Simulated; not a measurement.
# SbP (model structure) sheet: optical absorption, part 2 of 2

Wanted: the polarisability per area and the absorbance of a SbP (model structure) sheet. The structure is a model built here, which may or may not match a known phase.

DFT, PBE, plane-wave PAW, default files, scalar-relativistic, independent-particle optical response without local fields.

So far: The structure; Relaxation.

## 3. Ground state and bands

The self-consistent density comes first; it also tells whether there is a gap, which decides the occupations and the need for a Drude term.

This step: DFT, PBE, plane-wave PAW, default files, scalar-relativistic, ground state.

The input, input.yaml:

```yaml
crystal:
  lattice:
    - [3.736423829, 0.0, 0.0]
    - [1.8682119145, 3.2358379552, 0.0]
    - [0.0, 0.0, 26.4678877104]
  atoms:
    - { symbol: Sb, position: [0.6666666667, 0.6666666667, 0.3556309738] }
    - { symbol: P, position: [0.0, 0.0, 0.3014756023] }
  periodic: [true, true, false]
kpoints:
  mp_grid: { grid: [8, 8, 1] }
  band_path:
    path:
      - [0.0, 0.0, 0.0]
      - [0.0, -0.5, 0.0]
      - [0.33333333, -0.33333333, 0.0]
      - [0.0, 0.0, 0.0]
    npoints: 20
scf:
  occupations: { method: fermi_dirac, width: 0.05 }
  n_extra_bands: 6
hamiltonian:
  xc: pbe
  pseudopotentials: { kind: paw }
output:
  forces: true
  stress: true
  populations: true
  write_bands: true
```

Started as:

```
dft run input.yaml --threads 4 --pin off --max-ram 8192MiB --backend cpu --events-out ev --progress --plain --runs-dir out
```

Numbers of over 12 decimals in the logs are rounded to 6 here.

Output:

```text
[...]
Crystal: 2 atoms, lattice volume = 320.009 Å³
Basis set: ecut = 420 eV, 6281 PW (Γ), exchange–correlation on 50×50×360 points (8 copies of the dense FFT grid, shifted against one another)
Bands: 16, of which v1, the nominal top of the filled ones, is band 10 counted from 1 (9 counted from 0)
Symmetry: 6 space group operations
[...]
k-points: 10 of 64 (time reversal used)
[...]
SCF iter   1: F=—  HF=-7239.893581 eV  |F-HF|=—  |Δ(HF+E_count)|=         —  Δρ=1.30e-3  dr2=2.55e-2  ethr=1.77e-3  ⟨swp⟩=13.8  Hψ=1661  notcnv=0
[...]
SCF iter   7: F=-7239.891721 eV  HF=-7239.891721 eV  |F-HF|=6.79e-8  |Δ(HF+E_count)|=   6.00e-7  Δρ=4.01e-6  dr2=3.48e-8  ethr=5.00e-10  ⟨swp⟩=17.0  Hψ=1236  notcnv=0
SCF 1 converged in 7 iterations: F = -7239.891721 eV  dr2 = 3.48e-8
[...]
NSCF: frozen V_eff on 61 k-points
SCF converged after 7 iterations
Free energy (F): -7239.891721 eV
[...]
Internal energy: -7239.891721 eV  (E = F + TS)
E sigma→0 (E₀):  -7239.891721 eV
Fermi energy:    -4.726574 eV
[...]
--- Forces (eV/Å), atoms counted from 1 ---
  atom   1  Sb    -0.00000000     0.00000000    -0.01497765
  atom   2  P     -0.00000000    -0.00000000     0.01501185
  max |Σ_I F_I| component: 3.42e-5 eV/Å
--- 2D stress c σ (N/m, compression-positive) ---
       -0.031551       0.000000       0.000000
        0.000000      -0.031551       0.000000
        0.000000       0.000000       0.000000
  P = ½ c Tr σ = -0.0316 N/m
--- Band table (eV; the first three rows and the last of 10) ---
  k-point 0: bands = [... 6 lower, -11.7086, -5.9067, -5.5967, -5.5967, -3.2785, -1.9189, -1.9189, -0.8604, ... 2 higher]
  k-point 1: bands = [... 6 lower, -11.6622, -6.9155, -5.9522, -5.8207, -2.8551, -1.8181, -1.5613, -0.5917, ... 2 higher]
  k-point 2: bands = [... 6 lower, -11.7883, -8.4529, -6.5954, -5.7597, -3.6583, -1.3570, -1.1221, -0.0271, ... 2 higher]
  k-point 9: bands = [... 6 lower, -13.7308, -9.3889, -7.5629, -6.8625, -3.4435, -1.5782, -0.8585, 1.5497, ... 2 higher]
  the weakly bound empty levels are not read free of the cell's end (no_gap_told)
--- Löwdin populations: 2 sites ---
  site symbol       q [e]
     0     Sb     14.6813
     1      P      5.2084
  spilling = 0.005515 (of n_electrons = 20.000000)
```

Elapsed: 1.9 s, on 4 threads of AMD EPYC 9R45, shared host; peak memory 0.62 GiB.

This step gave:

- free energy: -7239.8917 eV
- Fermi energy: -4.727 eV
- gap by band count: 1.781 eV
- electrons: 20
- symmetry operations: 6
- gap on the path: 1.745 eV
- least direct gap on the path: 2.044 eV

There is a gap, 1.75 eV on the path, so no carriers' term is needed. The cell is left with forces up to 0.02 eV/Å after its relaxation.

Electronic bands along the path, in eV, zero at the Fermi level; v1 is the highest filled band, c1 the lowest empty one:

```
point     v4     v3     v2     v1    c1    c2    c3    c4
    Γ  -6.98  -1.18  -0.87  -0.87  1.45  2.81  2.81  3.87
    M  -8.77  -3.78  -2.53  -2.08  1.07  2.38  3.64  5.11
    K  -9.17  -4.84  -2.63  -2.29  1.11  3.24  4.08  6.84
    Γ  -6.98  -1.18  -0.87  -0.87  1.45  2.81  2.81  3.87
```

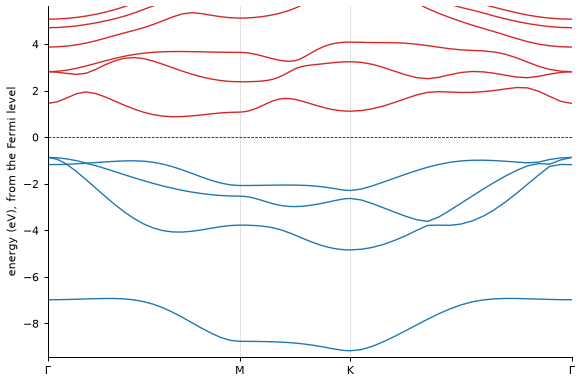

Electronic bands along the path; lines of filled and empty bands in two colours.

## 4. Spectrum

The spectrum is a sum over vertical transitions between filled and empty bands at the fixed density, so many empty bands are needed.

This step: DFT, PBE, plane-wave PAW, default files, scalar-relativistic, independent-particle optical response without local fields.

input.yaml, the sections that differ from step 3:

```yaml
kpoints:
  mp_grid: { grid: [8, 8, 1] }
scf:
  occupations: { method: fixed }
output:
  optics:
    e_range: [0, 10]
    de: 0.05
    sigma: 0.1
    nscf_kmesh: { grid: [15, 15, 1] }
    bands: { spectra_wanted_up_to: 10 }
# crystal, hamiltonian: as in step 3
```

Output:

```text
[...]
Crystal: 2 atoms, lattice volume = 320.009 Å³
Basis set: ecut = 420 eV, 6281 PW (Γ)
Bands: 14, of which v1, the nominal top of the filled ones, is band 10 counted from 1 (9 counted from 0)
Symmetry: 6 space group operations
[...]
k-points: 10 of 64 (time reversal used)
[...]
SCF iter   1: F=—  HF=-7239.892734 eV  |F-HF|=—  |Δ(HF+E_count)|=         —  Δρ=1.36e-3  dr2=3.07e-2  ethr=1.77e-3  ⟨swp⟩=8.1  Hψ=933  notcnv=0  defer=18
[...]
SCF iter  11: F=-7239.891708 eV  HF=-7239.891708 eV  |F-HF|=2.09e-11  |Δ(HF+E_count)|=  6.91e-11  Δρ=1.58e-8  dr2=4.38e-12  ethr=1.00e-12  ⟨swp⟩=15.6  Hψ=996  notcnv=0
SCF 1 converged in 11 iterations: F = -7239.891708 eV  dr2 = 4.38e-12
[...]
output.optics: what the bands over the 36 summed would add to eps1, eps2 and the energy-loss function is held between a lower and an upper bound (8 Lanczos steps). eps1, eps2 and their loss function (loss_summed_bands) are given on every row as the summed bands alone make them. Along an axis, on a row where the two bounds hold the loss function to about 1 % of the greater of itself and 0.5 % of |1/eps|, its cell (loss_completed) is given, with the completed eps1 and eps2 that it is formed of (a cell that is left empty reads nan in the table and null in the record). The two bounds hold it so along every axis on all 201 rows up to 10.000 eV. [rest of the remark cut]
SCF converged after 11 iterations
Free energy (F): -7239.891708 eV
[...]
Internal energy: -7239.891708 eV  (E = F + TS)
E sigma→0 (E₀):  -7239.891708 eV
Fermi energy:    -5.596655 eV
[...]
--- Band table (eV; the first three rows and the last of 10) ---
  k-point 0: bands = [... 6 lower, -11.7086, -5.9067, -5.5967, -5.5967, -3.2785, -1.9189, -1.9189, -0.8579]
  k-point 1: bands = [... 6 lower, -11.6622, -6.9155, -5.9522, -5.8207, -2.8551, -1.8180 (-1.8180°), -1.5613, -0.5893]
  k-point 2: bands = [... 6 lower, -11.7883, -8.4529, -6.5954, -5.7597, -3.6583, -1.3569 (-1.3568°), -1.1220, -0.0249]
  k-point 9: bands = [... 6 lower, -13.7308, -9.3889, -7.5628, -6.8625, -3.4435, -1.5782, -0.8584, 1.5497]
  ° read free of the cell's end (the report's vacuum.weakly_bound_levels)
```

It took 8.5 s on 4 threads; peak memory 1.1 GiB; 33 s of CPU time.

Read-outs, printed or worked out from the files:

```
static polarisability along x                         : 4.906 Å
onset (0.5 % absorbance, or the direct gap if higher) : 2.056 eV
strongest absorbance peak                             : 3.250 eV
peak absorbance                                       : 24.42 %
least direct gap on the mesh                          : 2.056 eV
bands summed                                          : 36
spectra valid up to                                   : 14.10 eV
program's estimate of the k-sum error in Im epsilon   : 0.06 %
electrons in the f-sum                                : 10.36
```

The absorbance of the free sheet, E ∥ x or y has structure finer than the step of the table below, so its rows give means over 0.5 eV, whole bins alone (the curve runs from 0 to 10 eV). Peaks (eV: height): 3.25: 24.4, 4.30: 16.8, 5.25: 13.6.

The absorbance of the free sheet, E ∥ x or y by photon energy; means over each step:

```
photon energy (eV)  absorbance of the free sheet, E ∥ x or y (%)
               1.5                                             0
               2.0                                          1.71
               2.5                                          6.45
               3.0                                          18.4
               3.5                                          19.8
               4.0                                          14.7
               4.5                                          13.4
               5.0                                          11.8
               5.5                                          9.80
               6.0                                          5.08
               6.5                                          4.00
               7.0                                          4.78
               7.5                                          4.68
               8.0                                          3.41
               8.5                                          2.91
               9.0                                          3.15
               9.5                                          3.89
```

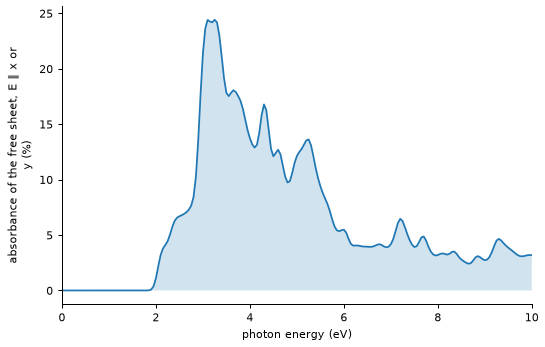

Absorbance of the free sheet, E ∥ x or y against photon energy.

Im polarisability per area, E ∥ x or y against photon energy; read off at these points:

```
photon energy (eV)  Im polarisability per area, E ∥ x or y (Å)
              1.50                                           0
              2.00                                       0.882
              2.50                                        4.54
              3.00                                        14.7
              3.10                                        16.9
              3.50                                        9.86
              4.00                                        6.30
              4.30                                        7.45
              4.50                                        4.84
              5.00                                        4.36
              5.50                                        2.99
              6.00                                        1.52
              6.50                                       0.994
              7.00                                       0.977
              7.50                                       0.856
              8.00                                       0.649
              8.50                                       0.531
              9.00                                       0.491
              9.50                                       0.664
             10.00                                       0.517
```

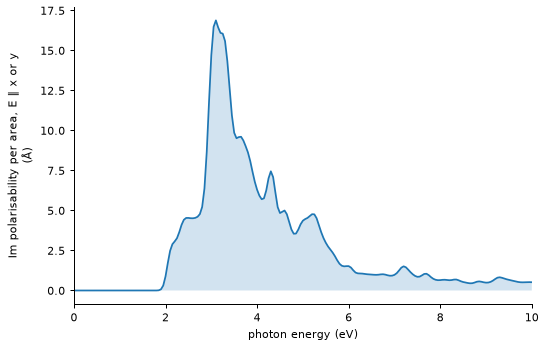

Im polarisability per area, E ∥ x or y against photon energy.

Table of Re polarisability per area, E ∥ x or y by photon energy:

```
photon energy (eV)  Re polarisability per area, E ∥ x or y (Å)
                 0                                        4.91
                 1                                        5.40
                 2                                        9.49
                 3                                        12.3
                 4                                       -2.94
                 5                                       -2.02
                 6                                       -2.83
                 7                                       -1.32
                 8                                       -1.37
                 9                                      -0.920
                10                                      -0.944
```

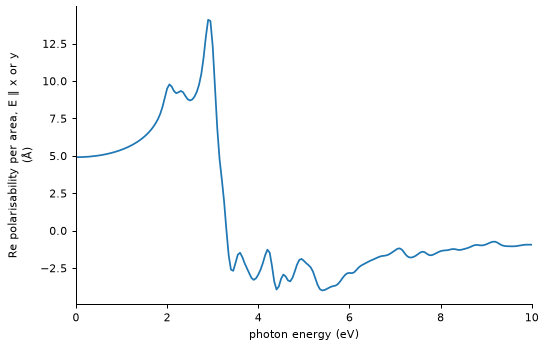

Re polarisability per area, E ∥ x or y, plotted against photon energy.

## 5. Static response with local fields

Perturbation theory gives the static response with local fields and the functional's kernel, and it needs no empty bands.

This step: DFT, PBE, plane-wave PAW, default files, scalar-relativistic, static field response by perturbation theory with local fields.

input.yaml: that of step 4 with these lines changed.

```diff
@@ -16,8 +16,2 @@
   pseudopotentials: { kind: paw }
-output:
-  optics:
-    e_range: [0, 10]
-    de: 0.05
-    sigma: 0.1
-    nscf_kmesh: { grid: [15, 15, 1] }
-    bands: { spectra_wanted_up_to: 10 }
+dielectric: {}
```

Output:

```text
[...]
Crystal: 2 atoms, lattice volume = 320.009 Å³
Basis set: ecut = 420 eV, 6281 PW (Γ), exchange–correlation on 50×50×360 points (8 copies of the dense FFT grid, shifted against one another)
Bands: 14, of which v1, the nominal top of the filled ones, is band 10 counted from 1 (9 counted from 0)
Symmetry: 6 space group operations
k-points: 21 of 64 (irreducible under 2 space group operations, time reversal used)
[...]
SCF iter   1: F=—  HF=-7239.892840 eV  |F-HF|=—  |Δ(HF+E_count)|=         —  Δρ=1.36e-3  dr2=3.07e-2  ethr=1.77e-3  ⟨swp⟩=8.2  Hψ=1960  notcnv=0  defer=37
[...]
SCF iter  10: F=-7239.891721 eV  HF=-7239.891721 eV  |F-HF|=1.36e-10  |Δ(HF+E_count)|=  3.76e-10  Δρ=4.40e-8  dr2=8.78e-12  ethr=1.00e-12  ⟨swp⟩=16.5  Hψ=2204  notcnv=0
SCF 1 converged in 10 iterations: F = -7239.891721 eV  dr2 = 8.78e-12
[...]
DFPT response loops at Γ: preconditioner auto → none (the input reference at scf.mixing.eps_inf says where Resta's filter doesn't serve); β = 0.50; Broyden in place of MSR1
── the response to a field inside a basis, on 12×12×1 k-points: an SCF that follows is theirs, and a resumed run solves both again ──
Bands: 11, of which v1, the nominal top of the filled ones, is band 10 counted from 1 (9 counted from 0)
k-points: 42 of 144 (irreducible under 2 space group operations, time reversal used)
[...]
Eigensolver: Dense (42 Hₖ)
SCF iter   1: F=—  HF=-7239.893694 eV  |F-HF|=—  |Δ(HF+E_count)|=         —  Δρ=5.81e-5  dr2=1.30e-5  ethr=1.00e-1
[...]
SCF iter   5: F=-7239.893694 eV  HF=-7239.893694 eV  |F-HF|=8.79e-10  |Δ(HF+E_count)|=   3.82e-8  Δρ=1.06e-6  dr2=2.29e-9  ethr=5.07e-10
SCF 1 converged in 5 iterations: F = -7239.893694 eV  dr2 = 2.29e-9
[...]
SCF converged after 10 iterations
Free energy (F): -7239.891721 eV
[...]
Internal energy: -7239.891721 eV  (E = F + TS)
E sigma→0 (E₀):  -7239.891721 eV
Fermi energy:    -5.596702 eV
[...]
--- Band table (eV; the first three rows and the last of 21) ---
  k-point 0: bands = [... 6 lower, -11.7087, -5.9067, -5.5967, -5.5967, -3.2786, -1.9189, -1.9189, -0.8591]
  k-point 1: bands = [... 6 lower, -11.6623, -6.9156, -5.9523, -5.8208, -2.8552, -1.8181 (-1.8181°), -1.5613, -0.5903]
  k-point 2: bands = [... 6 lower, -11.7884, -8.4529, -6.5955, -5.7597, -3.6584, -1.3570 (-1.3570°), -1.1221, -0.0261]
  k-point 20: bands = [... 6 lower, -13.0384, -8.9582, -8.1244, -6.3181, -3.0716, -2.0517, -0.6955, 1.2757]
  ° read free of the cell's end (the report's vacuum.weakly_bound_levels)
--- Dielectric response (ions clamped): 3 representative field directions + reference, inside a basis on a mesh of 144 k-points (Σ response iterations 15) ---
  ε∞ (high-frequency dielectric tensor):
        3.131570     0.000000     0.000000
        0.000000     3.131570     0.000000
        0.000000     0.000000     1.155636
  α∞ (the layer's polarisability for a field applied outside it; Å, Gaussian; ε∞ is over the cell's 26.468 Å):
        4.489615     0.000000     0.000000
        0.000000     4.489615     0.000000
        0.000000     0.000000     0.327808
  Born effective charges Z* (e; rows j = field, columns β = displacement):
    site 0:
         1.40046    0.00000    0.00000
         0.00000    1.40046    0.00000
         0.00000   -0.00000    0.03968
    site 1:
        -1.40046   -0.00000   -0.00000
        -0.00000   -1.40046   -0.00000
        -0.00000    0.00000   -0.03968
  Z* charge neutrality: 5.628e-3 e pre-enforcement
  solved inside a basis spanned on kpoints, on 12×12×1 k-points, its susceptibility summed on 16×16×1: ε∞ is read to err by 1.1e-2, Z* by 2.0e-2 e (field_mesh: kpoints solves on kpoints); Z* is corrected for what the basis lacks
```

The job ended after 13 s (4 threads; peak memory 0.97 GiB; 45 s of CPU time).

This step gave:

- static polarisability along x: 4.490 Å

Polarisability per area with local fields (Å):

```
4.49 0.00 0.00
0.00 4.49 0.00
0.00 0.00 0.33
```

Diagonal elements. Born, by row:

```
atom  Z*xx (e)  Z*yy (e)  Z*zz (e)
 Sb1       1.4       1.4      0.04
  P2      -1.4      -1.4     -0.04
```

The principal values of the polarisability per area with local fields are 0.33, 4.49 and 4.49 Å.

## 6. Outcome

```json
{"gap on the path": "1.75 eV", "least direct gap on the path": "2.04 eV", "static polarisability along x": "4.91 Å", "onset (0.5 % absorbance, or the direct gap if higher)": "2.06 eV", "strongest absorbance peak": "3.25 eV", "peak absorbance": "24.4 %", "static polarisability along x (static response with local fields)": "4.49 Å"}
```

**Reading.** At this level (PBE, independent particles) the SbP sheet has a static in-plane polarisability of 4.91 Å (4.49 Å with local fields) and absorbs 4.5 % of green light at normal incidence. The gap is indirect (1.75 eV), so absorption without phonons can begin only at the direct gap of 2.04 eV. Lines 0.1 eV wide carry a tail of absorption under the direct gap, past the threshold already at 1.96 eV. In the base run the highest peak of the absorbance is 24.4 % of normally incident light, at 3.25 eV (E ∥ x, up to 10 eV). With local fields and the functional's kernel the static response is 4.49 against 4.91 for independent particles (-8 %). In the base spectrum excitons and phonon-assisted transitions are missing, and so are local fields; PBE gaps are as a rule too small, which pulls the onset down and the polarisability up. In the base run ε includes the program's bounded estimate of what the bands above those summed add. Spin-orbit coupling is left out although heavy atoms are present. In the base run the cell is 26.5 Å high, and the in-plane polarisability is (ε − 1) times that height over 4π; a run in another cell uses its own height.

[Logs are printed without paths, hosts, clocks, repeated set-up lines and the standing remarks that a program may print on its own settings, such as how far it seeks lower states.]

[Hosts, paths, dates, database ids (printed as entryN), source tags and the programs' standing remarks are cut or masked in the printed files.]
